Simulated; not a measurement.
# C2H5BFN: one molecule under many settings, part 2 of 2

Gaussian basis; the settings change from run to run.

### 8 RPBE/cc-pVTZ-DK

Options: atoms shaken by 0.15 Å, D4 dispersion, the search for lower states set to off.

Contents of in.yaml:

```yaml
crystal:
  periodic: [false, false, false]
  atoms:
    - {symbol: C, position_ang: [0.611164, 1.552826, 1.393662]}
    - {symbol: N, position_ang: [-0.337140, 0.298419, 0.362605]}
    - {symbol: B, position_ang: [-0.596735, 0.064811, -0.378097]}
    - {symbol: C, position_ang: [0.058920, -1.420519, -0.979378]}
    - {symbol: F, position_ang: [-1.604911, 0.443119, -1.154568]}
    - {symbol: H, position_ang: [1.092744, 2.303339, 0.536269]}
    - {symbol: H, position_ang: [0.500414, 1.414692, 2.304640]}
    - {symbol: H, position_ang: [-0.776014, -2.338798, -0.458402]}
    - {symbol: H, position_ang: [0.258496, -1.519928, -1.874237]}
    - {symbol: H, position_ang: [0.853120, -1.500670, -0.152351]}
basis:
  gaussian: {orbitals: cc-pVTZ-DK}
hamiltonian: {xc: {name: RPBE}, dispersion: d4}
scf: {lower_state_search: off}
output: {forces: true}
```

Started as:

```
> dft run in.yaml --threads 2 --pin off --events-out ev --progress --plain --max-ram 4352MiB
```

Log:

```text
Functional definition: RPBE
  name "RPBE"
  cite "Hammer, Hansen & Nørskov, Phys. Rev. B 59, 7413 (1999) doi:10.1103/PhysRevB.59.7413"
  cite "Perdew, Burke & Ernzerhof, Phys. Rev. Lett. 77, 3865 (1996) doi:10.1103/PhysRevLett.77.3865"
  parameter kappa = 0.804
  parameter beta = 0.06672455060314922
  exchange = rpbe_x(kappa = kappa, mu = beta*pi^2/3)
  correlation = pbe_c(beta = beta)
these checks for a lower state are left out or cut short: stability, starts, cluster_reference, orbital_swaps, neighbouring_geometries, increment
1167 factors; their error is unknown
mean field evaluation 1: about -6972.3815 eV, gradient 1.4e2 eV
mean field evaluation 2: about -6395.3666 eV, gradient 3.6e2 eV
mean field evaluation 4: about -6940.7631 eV, gradient 1.8e2 eV
mean field evaluation 8: about -7015.6728 eV, gradient 2.3e1 eV
mean field evaluation 16: about -7017.1703 eV, gradient 6.7e-3 eV
mean field -7017.17032821 eV, -257.8762531527 hartree, gradient 3.0e-6 eV, S^2 0.000000; 0 other end points of the search recorded, 0 dependent functions left out
the calculation of the forces begins
reference -7017.17036936 eV, -257.8762546650 hartree; 19, 19 occupied and 201, 201 virtual orbitals, 1167 factors
Total energy: -7017.81752882 eV, -257.9000373366 hartree
Relativity: scalar
Atom 0 at     0.611164     1.552826     1.393662 Å, force    -1.464423    -1.597441   -14.595807 eV/Å
Atom 1 at    -0.337140     0.298419     0.362605 Å, force    50.421410    46.042255   129.844579 eV/Å
Atom 2 at    -0.596735     0.064811    -0.378097 Å, force   -44.943005   -41.206913  -123.520196 eV/Å
Atom 3 at     0.058920    -1.420519    -0.979378 Å, force    -2.665712    -2.362095    13.086999 eV/Å
Atom 4 at    -1.604911     0.443119    -1.154568 Å, force    -2.945505     0.810653    -3.314657 eV/Å
Atom 5 at     1.092744     2.303339     0.536269 Å, force    -1.251849    -2.229727     2.867060 eV/Å
Atom 6 at     0.500414     1.414692     2.304640 Å, force    -0.827507    -1.001169     8.648715 eV/Å
Atom 7 at    -0.776014    -2.338798    -0.458402 Å, force     1.886578     2.659541    -1.927109 eV/Å
Atom 8 at     0.258496    -1.519928    -1.874237 Å, force     2.029763    -0.760009    -9.142725 eV/Å
Atom 9 at     0.853120    -1.500670    -0.152351 Å, force    -0.239750    -0.355096    -1.946859 eV/Å
Dipole moment:     0.492867     0.097971     0.288543 e Å
Checks for a lower state left out: stability, starts, cluster_reference, orbital_swaps, neighbouring_geometries, increment
```

Wall time 2.6 s (2 threads of AMD EPYC 7B13, shared host).

Largest force 146.703 eV/Å, dipole 2.78 D.

### 9 B3LYP/def2-SVPD

Options: multiplicity 3, atoms shaken by 0.08 Å.

Contents of in.yaml:

```yaml
crystal:
  periodic: [false, false, false]
  atoms:
    - {symbol: C, position_ang: [0.391622, 1.607651, 1.343903]}
    - {symbol: N, position_ang: [-0.078769, 0.762609, 0.709613]}
    - {symbol: B, position_ang: [-0.711542, -0.170727, -0.420104]}
    - {symbol: C, position_ang: [0.062008, -1.302053, -0.899470]}
    - {symbol: F, position_ang: [-1.732503, 0.362681, -0.966514]}
    - {symbol: H, position_ang: [1.222811, 2.157739, 0.815342]}
    - {symbol: H, position_ang: [0.620144, 1.618427, 2.292053]}
    - {symbol: H, position_ang: [-0.823035, -2.167559, -0.723324]}
    - {symbol: H, position_ang: [0.436683, -1.413626, -1.867371]}
    - {symbol: H, position_ang: [0.879302, -1.747411, -0.297698]}
basis:
  gaussian: {orbitals: def2-SVPD}
magnetization: {spin_polarized: true, initial_magnetization: 2}
hamiltonian: {xc: {name: B3LYP}}
output: {forces: true}
```

Same command.

Log:

```text
Functional definition: B3LYP
  name "B3LYP"
  cite "Stephens, Devlin, Chabalowski & Frisch, J. Phys. Chem. 98, 11623 (1994) doi:10.1021/j100096a001"
  cite "Becke, Phys. Rev. A 38, 3098 (1988) doi:10.1103/PhysRevA.38.3098"
  cite "Lee, Yang & Parr, Phys. Rev. B 37, 785 (1988) doi:10.1103/PhysRevB.37.785"
  cite "Vosko, Wilk & Nusair, Can. J. Phys. 58, 1200 (1980) doi:10.1139/p80-159"
  parameter a0 = 0.2
  parameter ax = 0.72
  parameter ac = 0.81
  exchange = (1 - a0 - ax)*slater_x + ax*b88_x + a0*exact_x
  correlation = (1 - ac)*vwn_rpa_c + ac*lyp_c
1177 factors; their error is unknown
mean field evaluation 1: about -7020.2189 eV, gradient 4.7e1 eV
mean field evaluation 2: about -7006.3346 eV, gradient 6.4e1 eV
mean field evaluation 4: about -7029.9799 eV, gradient 3.8e0 eV
mean field evaluation 8: about -7030.0656 eV, gradient 1.5e-1 eV
mean field evaluation 16: about -7030.0625 eV, gradient 1.8e-3 eV
mean field evaluation 32: about -7029.8728 eV, gradient 1.3e0 eV
mean field -7030.06250545 eV, -258.3500319279 hartree, gradient 1.4e-5 eV, S^2 2.006758; 3 other end points of the search recorded, 0 dependent functions left out
the calculation of the forces begins
reference -7030.06278649 eV, -258.3500422560 hartree; 20, 18 occupied and 123, 125 virtual orbitals, 1177 factors
Total energy: -7030.06278649 eV, -258.3500422560 hartree
Atom 0 at     0.391622     1.607651     1.343903 Å, force     4.506970    11.210462     1.811536 eV/Å
Atom 1 at    -0.078769     0.762609     0.709613 Å, force    -7.179501   -13.166806    -9.589331 eV/Å
Atom 2 at    -0.711542    -0.170727    -0.420104 Å, force     3.028873     4.780039     3.918186 eV/Å
Atom 3 at     0.062008    -1.302053    -0.899470 Å, force    -1.001483    -5.622885     1.884481 eV/Å
Atom 4 at    -1.732503     0.362681    -0.966514 Å, force    -2.428706     0.453037    -1.303408 eV/Å
Atom 5 at     1.222811     2.157739     0.815342 Å, force     0.097274     0.214141     0.050912 eV/Å
Atom 6 at     0.620144     1.618427     2.292053 Å, force     1.367256    -0.257592     6.030753 eV/Å
Atom 7 at    -0.823035    -2.167559    -0.723324 Å, force     1.918690     1.509325    -0.874446 eV/Å
Atom 8 at     0.436683    -1.413626    -1.867371 Å, force    -0.021806     0.119531    -2.285945 eV/Å
Atom 9 at     0.879302    -1.747411    -0.297698 Å, force    -0.287567     0.760747     0.357261 eV/Å
Dipole moment:     0.190212    -0.512675    -0.178338 e Å
```

It took 6.5 s on 2 threads of AMD EPYC 7B13, shared host; peak memory 0.39 GiB.

Largest force 17.801 eV/Å, dipole 2.76 D, ⟨S²⟩ 2.007.

### 10 PBE-QIDH/cc-pVTZ-DK

This run has atoms shaken by 0.08 Å.

Contents of in.yaml:

```yaml
crystal:
  periodic: [false, false, false]
  atoms:
    - {symbol: C, position_ang: [0.534112, 1.574252, 1.303644]}
    - {symbol: N, position_ang: [-0.152783, 0.690215, 0.687277]}
    - {symbol: B, position_ang: [-0.636193, -0.024396, -0.373580]}
    - {symbol: C, position_ang: [-0.149847, -1.400835, -0.758397]}
    - {symbol: F, position_ang: [-1.668182, 0.405203, -0.883702]}
    - {symbol: H, position_ang: [1.069115, 2.183896, 0.732546]}
    - {symbol: H, position_ang: [0.503649, 1.614786, 2.445625]}
    - {symbol: H, position_ang: [-0.682530, -2.148291, -0.885328]}
    - {symbol: H, position_ang: [0.299977, -1.265604, -1.870737]}
    - {symbol: H, position_ang: [0.741008, -1.698967, -0.281353]}
basis:
  gaussian: {orbitals: cc-pVTZ-DK}
hamiltonian: {xc: {name: PBE-QIDH}}
```

Same command.

Log:

```text
Functional definition: PBE-QIDH
  name "PBE-QIDH"
  cite "Brémond, Sancho-García, Pérez-Jiménez & Adamo, J. Chem. Phys. 141, 031101 (2014) doi:10.1063/1.4890314"
  cite "Perdew, Burke & Ernzerhof, Phys. Rev. Lett. 77, 3865 (1996) doi:10.1103/PhysRevLett.77.3865"
  parameter a = 3^(-1/3)
  parameter c = 1/3
  exchange = (1 - a)*pbe_x + a*exact_x
  correlation = (1 - c)*pbe_c + c*(mp2_os + mp2_ss)
1266 factors; integrals over basis functions are off by at most 9.9e-4 eV
mean field evaluation 1: about -7022.7824 eV, gradient 4.9e1 eV
mean field evaluation 2: about -7022.9505 eV, gradient 4.9e1 eV
mean field evaluation 4: about -7027.6463 eV, gradient 6.9e0 eV
mean field evaluation 8: about -7027.7525 eV, gradient 4.3e-1 eV
mean field evaluation 16: about -7027.7530 eV, gradient 9.0e-4 eV
mean field -7027.75299299 eV, -258.2651589104 hartree, gradient 2.8e-6 eV, S^2 0.000000; 0 other end points of the search recorded, 0 dependent functions left out
5 core orbitals not correlated: weight in the atoms' cores, before any rotation towards them, 1.000 or more for the frozen orbitals, at most 0.000 for the correlated occupied ones
reference -7027.75300474 eV, -258.2651593422 hartree; 14, 14 occupied and 201, 201 virtual orbitals, 1266 factors
second order -26.84170505 eV of doubles, -0.00000000 eV of singles
Total energy: -7036.70023976 eV, -258.5939641644 hartree
Relativity: scalar
```

Wall time 5.5 s (2 threads of AMD EPYC 7B13, shared host); peak memory 0.48 GiB.

### 11 The runs in one table

```csv
level,charge,multiplicity,geometry,functions,energy (eV),time
SPW92/ANO-RCC-VTZP,0,1,relaxed,220,-6990.601,3.1 min
CAM-B3LYP/def2-SVP,0,1,shaken,95,-7032.229,1.8 s
BHLYP/cc-pVTZ-DK,-1,2,shaken,220,-7040.357,71 s
revPBE/def2-TZVPP,0,1,shaken,225,-7039.952,2.1 s
r2SCANh/ANO-RCC-VTZP,0,1,shaken,220,-7042.410,4 min
B97M-V/def2-SVPD,0,1,shaken,143,-7032.906,24 s
RPBE/cc-pVTZ-DK,0,1,shaken,220,-7017.818,2.6 s
B3LYP/def2-SVPD,0,3,shaken,143,-7030.063,6.5 s
PBE-QIDH/cc-pVTZ-DK,0,1,shaken,220,-7036.700,5.5 s
```

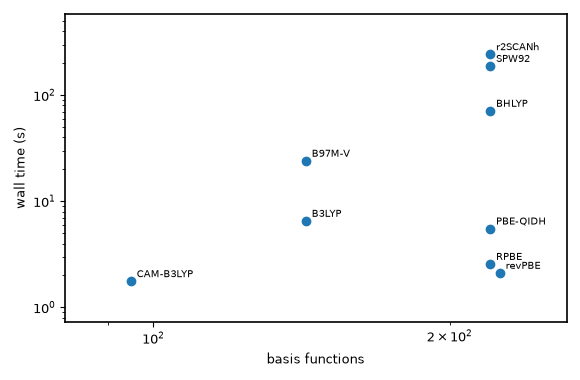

Wall time against the number of basis functions (shared host).

### 12 Results

This closing draws on all 2 parts.

| quantity | value |
| --- | --- |
| runs | 9 |
| quickest | CAM-B3LYP/def2-SVP, 1.8 s |
| slowest | r2SCANh/ANO-RCC-VTZP, 4 min |

In words: The runs differ in state or geometry as well as level, so their energies can't be set against each other. r2SCANh/ANO-RCC-VTZP took 138 times as long as CAM-B3LYP/def2-SVP. The jobs differ in tasks and options as well as level. At the PBE0-D4/def2-TZVP geometry and in the same state, runs without warnings or point charges leave forces up to 0.55 eV/Å (SPW92/ANO-RCC-VTZP), against 146.7 eV/Å where the atoms were moved.
